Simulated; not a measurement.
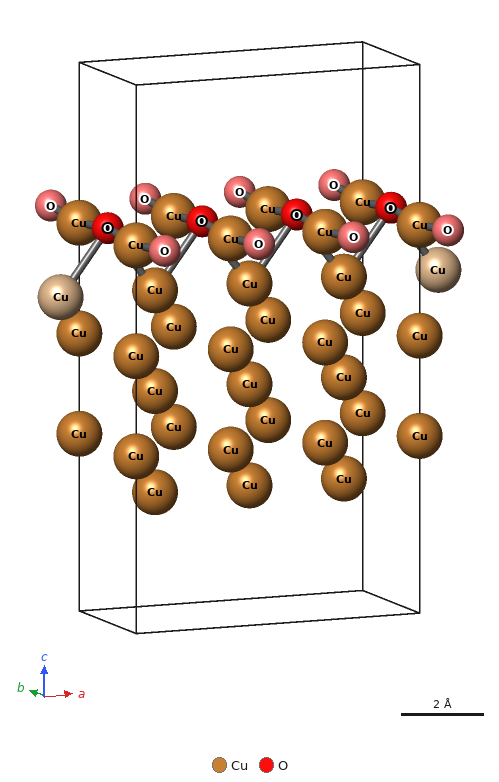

The structure (ball-and-stick view of the 3 × 1 repeat of the cell, with the vacuum cut short, seen slightly off an axis; neighbours outside the cell are drawn fainter). An atom can appear more than once, as a periodic image.

**Cu6O: single-point calculation**

- system: Cu6O (slab, 7 atoms in the cell)
- method: DFT, r2SCAN, plane waves, PAW, no spin polarisation

The structure derives from an entry of the Crystallography Open Database. Figures and captions count atoms from 1; the log counts them from 0 in places.

Input file:
```yaml
crystal:
  lattice:
    - [2.5196845176, 0.0, 0.0]
    - [0.0, 3.5633720176, 0.0]
    - [0.0, 0.0, 25.2992112939]
  atoms:
    - { symbol: Cu, position: [0.5, 0.5, 0.3359788533] }
    - { symbol: Cu, position: [0.0, 0.0, 0.3857765425] }
    - { symbol: Cu, position: [0.5, 0.5, 0.4355742315] }
    - { symbol: Cu, position: [0.0, 0.0, 0.4844312414] }
    - { symbol: Cu, position: [0.5, 0.5, 0.5347049458] }
    - { symbol: Cu, position: [0.0, 0.0, 0.5934557251] }
    - { symbol: O, position: [0.0, 0.5, 0.5992422026] }
kpoints:
  mp_grid: { grid: [11, 8, 1] }
hamiltonian:
  xc: r2scan
scf:
  occupations: { method: gaussian, width: 0.1 }
output:
  forces: true
  eigenvalues: true
efield:
  axis: 3
  dipole_correction: true
  ramp_width: 0.04
```

Launched with:
```bash
dft run input.yaml --threads 2 --pin off --max-ram 5120MiB --backend cpu --events-out ev --progress --plain --runs-dir out
```

What the program printed:
```
Engine: dft, x86_64-unknown-linux-gnu
Pseudopotentials: kind: paw
Pseudopotential: Cu, paw, valence charge 19, recommended cutoff 500 eV (meta_gga), Cu.paw
Pseudopotential: O, paw, valence charge 6, recommended cutoff 500 eV (meta_gga), O.paw
Functional definition: r2SCAN
  parameter k0 = 0.174
  parameter k1 = 0.065
  parameter a1 = 4.9479
  exchange = r2scan_x(k0 = k0, k1 = k1, a1 = a1)
  correlation = r2scan_c
Crystal: 7 atoms, lattice volume = 227.151 Å³
Basis set: ecut = 500 eV, 5769 PW (Γ), exchange–correlation on 80×108×768 points (64 copies of the dense FFT grid, shifted against one another)
Bands: 72, of which v1, the nominal top of the filled ones, is band 60 counted from 1 (59 counted from 0)
Symmetry: 4 space group operations
Space group: Pmm2 (ITA 25), of the structure as read, at distance tolerance 6.1e-5 Å
k-points: 30 of 88
Non-local potential: Cu, projectors of the file, l = 0: 3, l = 1: 2, l = 2: 3, l = 3: 1
Non-local potential: O, projectors of the file, l = 0: 2, l = 1: 2, l = 2: 1
PAW form: soft (Blöchl's): semilocal exchange-correlation on the pseudo side does not see the compensation charge
PAW frozen core: Cu, regenerated for the run's functional (the file was generated under x = pbe(κ = 0.804, μ = 0.2195149727645171), c = pbe(β = 0.06672455060314922))
PAW frozen core: O, regenerated for the run's functional (the file was generated under x = pbe(κ = 0.804, μ = 0.2195149727645171), c = pbe(β = 0.06672455060314922))
PAW one-centre angular grid: Cu, 590 points (default); XC on 160 Gauss nodes
PAW one-centre angular grid: O, 302 points (default); XC on 160 Gauss nodes
Initial density: superposition of atomic densities (neutral atoms: chi_scale 0, normalization atom), corrected by the library's trained network
Initial wavefunctions: pseudopotential atomic-orbital guess
Functional: x = r2scan, c = r2scan; τ floored in thin density (d = 2e-4 eV/Å³)
SCF iter   1: F=—  HF=-40352.840054 eV  |F-HF|=—  |Δ(HF+E_count)|=         —  Δρ=2.34e-2  dr2=7.22e-1  dr2_τ=6.20e-2  ethr=1.77e-3  p=-0.044 e·Å  D=-3.54e-2 V/Å  ΔV_dip=0.90 eV  dr2_dipole=5.52e-3  V_vac-E_F(+/−)=5.38/4.48 eV  ⟨swp⟩=8.2  Hψ=9453  notcnv=0  defer=47
efield: sawtooth ramp at fractional position 0.9476 (placed from the atoms, in the widest stretch of the axis that holds none; the zero of the levels goes with the place), width 0.0400; the density the first Hamiltonian is built on has a dipole p = -0.044 e·Å; the dipole correction subtracts the counter field D = -3.54e-2 V/Å, which shifts the + side's vacuum level by +0.90 eV against the − side's; the planar-averaged density in the ramp window peaks in size at 4.4e-6 e/Å³
preconditioner: auto → LDOS  [insulator: Δε(μ)=0.117 eV  Ē_g=9.466 eV  σ=0.100 eV  W_gap=0.54  n_scr=44 (ndim 8)  ℏωp=20.9 eV  f_vac=0.633  D(μ)=1.71/eV (n_scr^D=8)  ε∞_Penn≈5.9  β→1.0]
SCF iter   2: F=—  HF=-40354.098411 eV  |F-HF|=—  |Δ(HF+E_count)|=    1.26e0  Δρ=6.69e-2  dr2=7.05e0  dr2_τ=2.96e-2  ethr=6.01e-4  p=-0.022 e·Å  D=-1.74e-2 V/Å  ΔV_dip=0.44 eV  dr2_dipole=4.19e-1  V_vac-E_F(+/−)=4.63/4.19 eV  ⟨swp⟩=3.0  Hψ=5551  notcnv=0  defer=147  recentre
SCF iter   3: F=—  HF=-40352.767096 eV  |F-HF|=—  |Δ(HF+E_count)|=    1.33e0  Δρ=7.82e-3  dr2=8.61e-2  dr2_τ=1.60e-3  ethr=6.01e-4  p=-0.035 e·Å  D=-2.75e-2 V/Å  ΔV_dip=0.70 eV  dr2_dipole=1.72e-3  V_vac-E_F(+/−)=5.20/4.51 eV  ⟨swp⟩=3.0  Hψ=5471  notcnv=0  defer=146
SCF iter   4: F=—  HF=-40352.759519 eV  |F-HF|=—  |Δ(HF+E_count)|=   7.58e-3  Δρ=4.66e-3  dr2=3.82e-2  dr2_τ=2.03e-4  ethr=7.18e-5  p=-0.035 e·Å  D=-2.79e-2 V/Å  ΔV_dip=0.71 eV  dr2_dipole=3.29e-3  V_vac-E_F(+/−)=5.18/4.47 eV  ⟨swp⟩=2.0  Hψ=3561  notcnv=0  defer=144
SCF iter   5: F=—  HF=-40352.754200 eV  |F-HF|=—  |Δ(HF+E_count)|=   5.32e-3  Δρ=1.07e-3  dr2=3.03e-3  dr2_τ=2.82e-5  ethr=3.18e-5  p=-0.033 e·Å  D=-2.63e-2 V/Å  ΔV_dip=0.67 eV  dr2_dipole=3.52e-4  V_vac-E_F(+/−)=5.14/4.47 eV  ⟨swp⟩=2.0  Hψ=3087  notcnv=0  defer=144
SCF iter   6: F=—  HF=-40352.754129 eV  |F-HF|=—  |Δ(HF+E_count)|=   7.09e-5  Δρ=8.47e-4  dr2=2.04e-3  dr2_τ=1.27e-5  ethr=2.52e-6  p=-0.033 e·Å  D=-2.65e-2 V/Å  ΔV_dip=0.67 eV  dr2_dipole=1.92e-4  V_vac-E_F(+/−)=5.13/4.46 eV  ⟨swp⟩=2.2  Hψ=3140  notcnv=0  defer=144
SCF iter   7: F=—  HF=-40352.754039 eV  |F-HF|=—  |Δ(HF+E_count)|=   9.06e-5  Δρ=2.39e-4  dr2=1.52e-4  dr2_τ=4.11e-6  ethr=1.70e-6  p=-0.034 e·Å  D=-2.69e-2 V/Å  ΔV_dip=0.68 eV  dr2_dipole=3.10e-5  V_vac-E_F(+/−)=5.13/4.45 eV  ⟨swp⟩=2.3  Hψ=2781  notcnv=0  defer=144
SCF iter   8: F=—  HF=-40352.754058 eV  |F-HF|=—  |Δ(HF+E_count)|=   1.95e-5  Δρ=1.46e-4  dr2=7.53e-5  dr2_τ=1.46e-6  ethr=1.26e-7  p=-0.034 e·Å  D=-2.69e-2 V/Å  ΔV_dip=0.68 eV  dr2_dipole=1.71e-5  V_vac-E_F(+/−)=5.13/4.45 eV  ⟨swp⟩=2.0  Hψ=2825  notcnv=0  defer=144
SCF iter   9: F=—  HF=-40352.754012 eV  |F-HF|=—  |Δ(HF+E_count)|=   4.64e-5  Δρ=8.97e-5  dr2=1.32e-5  dr2_τ=1.73e-7  ethr=6.28e-8  p=-0.034 e·Å  D=-2.68e-2 V/Å  ΔV_dip=0.68 eV  dr2_dipole=1.04e-6  V_vac-E_F(+/−)=5.13/4.45 eV  ⟨swp⟩=2.2  Hψ=3010  notcnv=0  defer=144
SCF iter  10: F=—  HF=-40352.754012 eV  |F-HF|=—  |Δ(HF+E_count)|=   1.53e-7  Δρ=4.00e-5  dr2=2.24e-6  dr2_τ=4.53e-8  ethr=1.10e-8  p=-0.034 e·Å  D=-2.68e-2 V/Å  ΔV_dip=0.68 eV  dr2_dipole=1.04e-8  V_vac-E_F(+/−)=5.13/4.45 eV  ⟨swp⟩=2.0  Hψ=2946  notcnv=0  defer=144
SCF iter  11: F=—  HF=-40352.754013 eV  |F-HF|=—  |Δ(HF+E_count)|=   7.29e-7  Δρ=1.32e-5  dr2=2.75e-7  dr2_τ=9.56e-9  ethr=1.87e-9  p=-0.034 e·Å  D=-2.68e-2 V/Å  ΔV_dip=0.68 eV  dr2_dipole=7.60e-10  V_vac-E_F(+/−)=5.13/4.45 eV  ⟨swp⟩=2.0  Hψ=3039  notcnv=0  defer=144
SCF iter  12: F=-40352.754013 eV  HF=-40352.754013 eV  |F-HF|=9.99e-9  |Δ(HF+E_count)|=   3.78e-7  Δρ=7.17e-6  dr2=7.37e-8  dr2_τ=1.22e-9  ethr=8.33e-11  p=-0.034 e·Å  D=-2.68e-2 V/Å  ΔV_dip=0.68 eV  dr2_dipole=1.33e-12  V_vac-E_F(+/−)=5.13/4.45 eV  ⟨swp⟩=16.4  Hψ=11305  notcnv=0
SCF 1 converged in 12 iterations: F = -40352.754013 eV  dr2 = 7.37e-8
  greatest PAW one-centre occupation: 1.000 electrons in one spin orbital (limit 2), on the Cu atom at site 0 (counted from 0), in its partial waves of l = 0
```

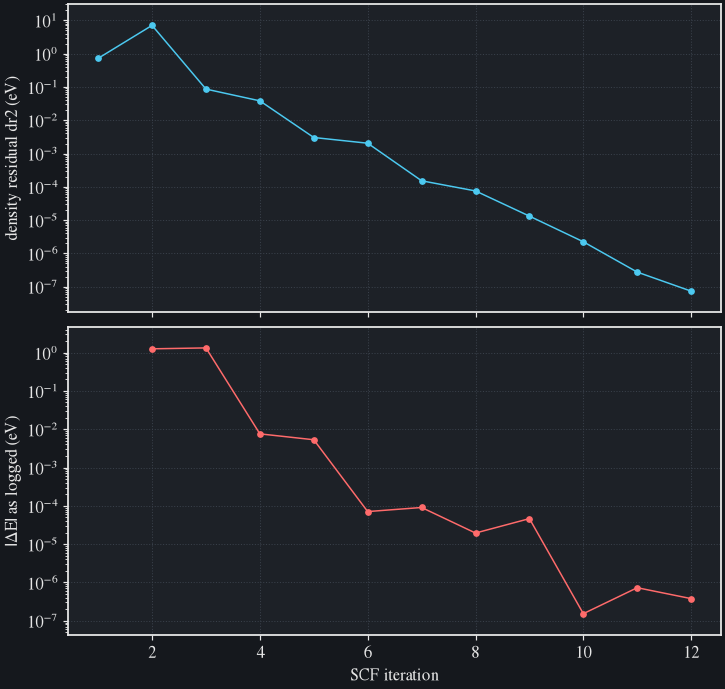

Convergence of the self-consistent field: density residual dr2 and size of the energy change against the SCF iteration. The residual comes down, with one marked jump up, by a factor of about 10, at step 2.

```
SCF converged after 12 iterations
Free energy (F): -40352.754013 eV
Harris-Foulkes:  -40352.754013 eV  (|F-HF|=9.99e-9)
Internal energy: -40352.743598 eV  (E = F + TS)
E sigma→0 (E₀):  -40352.748806 eV
Entropy (-TS):   -0.010415 eV (-1.488 meV/atom)
Fermi energy:    2.278404 eV
Dipole field:    D = -0.026765 V/Å  (p = -0.033598 e·Å, saw-weighted, corrected)
Work function:   Φ+ = 5.1280 eV   Φ− = 4.4508 eV
Levels:          The Fermi level and band energies are counted from a zero that moves with the ramp; work functions are not
--- Per-component energies (eV) ---
  E_band       = -3988.378918
  E_kinetic    = 1973.952768
  E_local      = -312665.693234  (includes V_loc(G=0)·N_el)
  E_nonlocal   = 2431.662195
  E_hartree    = 154028.873885
  E_xc         = -572.758271
  E_vxc        = -848.394967  (∫ρ·V_xc dr)
  E_paw        = -10236.648172  (= ΣΔE_a)
  E_vpaw       = -2997.866578  (= ΣTr[D̂ρ^β])
  E_aug_tail   = 0.001886  (compensation charges beyond the density's cutoff)
  E_vtau       = 60.154021  (kinetic-family band-sum trace: ∫τ·v_τ [+ j·A + Jᵃ·Aᵃ] dr)
  E_efield     = 0.000450  (sawtooth field / dipole correction)
  E_vefield    = 0.075856  (∫n·V_field dr)
  E_ewald      = 124689.703485
  E_core_change = -1.838589  (= ΣΔE_core)
  E_smearing   = -0.010415  (= −TS)
  E_closure    = 0.000000  (closes the sum)
  Σ components = -40352.754013   (vs F -40352.754013, Δ=0.00e0)
--- Forces (eV/Å), atoms counted from 1 ---
  atom   1  Cu     0.00000000     0.00000000     0.39519274
  atom   2  Cu     0.00000000    -0.00000000    -0.54498242
  atom   3  Cu     0.00000000     0.00000000     0.05872938
  atom   4  Cu     0.00000000    -0.00000000    -0.01227911
  atom   5  Cu     0.00000000     0.00000000     0.04158978
  atom   6  Cu     0.00000000     0.00000000     0.18585737
  atom   7  O      0.00000000    -0.00000000    -0.12401891
  max |Σ_I F_I| component: 8.88e-5 eV/Å
--- Band table (eV; the first three rows and the last of 30) ---
  k-point 0: bands = ["-114.3779", "-114.2478", "-114.1792", "-114.1678", "-114.1545", "-113.6894", "-70.3934", "-70.1110", "-70.1011", "-70.0970", "-70.0740", "-70.0469", "-70.0382", "-70.0074", "-69.9981", "-69.9878", "-69.9735", "-69.9721", "-69.9529", "-69.9520", "-69.9299", "-69.5388", "-69.5084", "-69.4972", "-18.4781", "-7.0636", "-5.2372", "-3.4060", "-3.3684", "-2.8676", "-2.4856", "-2.3177", "-1.8606", "-1.6876", "-1.5153", "-1.3655", "-1.2906", "-1.1320", "-0.9971", "-0.8730", "-0.8274", "-0.8211", "-0.7957", "-0.5967", "-0.5339", "-0.2796", "-0.2494", "-0.2095", "-0.1525", "-0.1478", "-0.0885", "0.0774", "0.1303", "0.1554", "0.5249", "0.5346", "0.5434", "0.6420", "0.7744", "1.7121", "1.7417", "3.7779", "5.1355", "5.1845", "6.7361", "7.1537", "7.8833", "8.0805", "8.1260", "9.5567", "9.6264", "10.4831"]
  k-point 1: bands = ["-114.3779", "-114.2477", "-114.1791", "-114.1678", "-114.1547", "-113.6894", "-70.3935", "-70.1110", "-70.1001", "-70.0975", "-70.0773", "-70.0463", "-70.0374", "-70.0062", "-69.9944", "-69.9879", "-69.9823", "-69.9661", "-69.9531", "-69.9523", "-69.9303", "-69.5388", "-69.5086", "-69.4970", "-18.4143", "-6.8724", "-5.1204", "-3.9402", "-3.4019", "-2.8403", "-2.4828", "-2.2992", "-1.9521", "-1.7220", "-1.5379", "-1.2244", "-1.1421", "-1.1350", "-1.0994", "-0.8770", "-0.8115", "-0.8012", "-0.7595", "-0.5813", "-0.5767", "-0.3420", "-0.2761", "-0.1936", "-0.0824", "-0.0680", "-0.0627", "0.0424", "0.0855", "0.2837", "0.4498", "0.5002", "0.6144", "0.6390", "0.7454", "1.8267", "1.8455", "3.9711", "4.1545", "5.3916", "6.3429", "7.0084", "7.4522", "8.1023", "8.3325", "9.7318", "9.8416", "9.9713"]
  k-point 2: bands = ["-114.3779", "-114.2473", "-114.1789", "-114.1679", "-114.1552", "-113.6894", "-70.3938", "-70.1109", "-70.0996", "-70.0972", "-70.0835", "-70.0454", "-70.0354", "-70.0015", "-69.9938", "-69.9883", "-69.9873", "-69.9625", "-69.9537", "-69.9529", "-69.9312", "-69.5389", "-69.5090", "-69.4967", "-18.2541", "-6.3219", "-5.0948", "-4.6487", "-3.5173", "-2.8558", "-2.4785", "-2.3277", "-1.9954", "-1.7470", "-1.4996", "-1.4268", "-1.0832", "-1.0486", "-0.9775", "-0.9229", "-0.7559", "-0.7094", "-0.6761", "-0.6568", "-0.5010", "-0.4361", "-0.2314", "-0.1648", "-0.0569", "-0.0259", "0.0814", "0.1128", "0.1408", "0.3834", "0.4092", "0.4253", "0.6072", "0.6401", "0.7168", "1.8351", "2.1549", "2.3871", "4.0791", "4.6983", "6.2035", "7.3308", "7.9668", "8.1862", "8.7510", "8.8059", "10.0975", "10.3420"]
  k-point 29: bands = ["-114.3724", "-114.2413", "-114.1730", "-114.1624", "-114.1503", "-113.6838", "-70.3884", "-70.1771", "-70.1123", "-70.1023", "-70.0905", "-70.0663", "-70.0552", "-70.0184", "-70.0160", "-70.0064", "-69.9973", "-69.9947", "-69.9690", "-69.9588", "-69.9580", "-69.6047", "-69.5036", "-69.4916", "-17.0891", "-5.3179", "-4.8176", "-3.5178", "-2.7487", "-2.7341", "-1.9363", "-1.9212", "-1.8622", "-1.8293", "-1.4880", "-1.3208", "-1.2869", "-1.1448", "-1.1288", "-0.9512", "-0.9164", "-0.7845", "-0.7131", "-0.5817", "-0.3749", "-0.2110", "0.1367", "0.1439", "0.2909", "0.2919", "0.4572", "0.5256", "0.5626", "0.6287", "0.7797", "1.2170", "1.3940", "1.9843", "2.6038", "2.8947", "4.5507", "5.3827", "6.5830", "7.0670", "7.2399", "7.9010", "8.2642", "8.4151", "9.3122", "10.2200", "11.2246", "11.8101"]
```

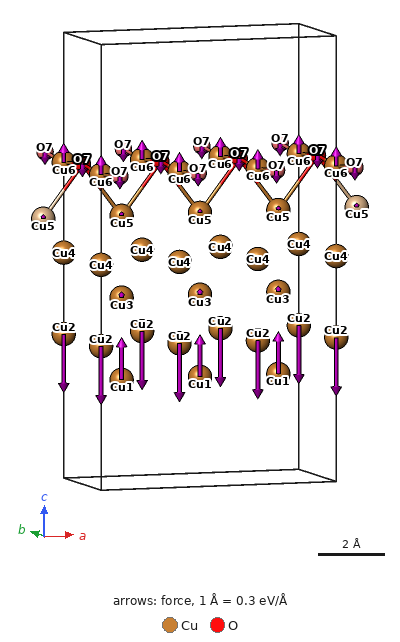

Forces on the atoms as pink arrows (ball-and-stick view of the 3 × 1 repeat of the cell, with the vacuum cut short, seen slightly off an axis; neighbours outside the cell are drawn fainter; atoms are numbered from 1 in the order of the input); the smallest are left out. The largest act on Cu2 (0.54 eV/Å); Cu1 (0.40 eV/Å); Cu6 (0.19 eV/Å). The geometry is not a stationary point of this energy.

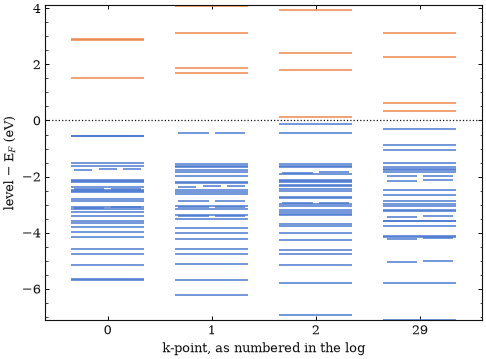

Kohn–Sham levels near the Fermi level (dotted) at the few k-points that the log prints; levels within 0.02 eV of each other stand side by side. The system is metallic on the full mesh.

Key numbers:

| quantity | value |
| --- | --- |
| outcome | converged |
| electrons treated | 120 |
| free energy | −40352.7540 eV |
| Fermi energy | 2.278 eV |
| gap on the k-point mesh | none (metallic) |
| largest force (length of the vector) | 0.545 eV/Å |
| hardware | 2 threads of Intel Xeon @ 2.50GHz (Skylake/Cascade Lake), 192 GiB of memory available, shared host |
| wall time | 68 s (CPU time 2.2 min) |
| peak memory | 1.1 GiB |

Remarks:

Settings chosen away from the usual ones: hamiltonian.xc set to r2scan (from pbesol); basis.ecutwfc removed. The run has no spin polarisation, so a magnetic state may lie lower.
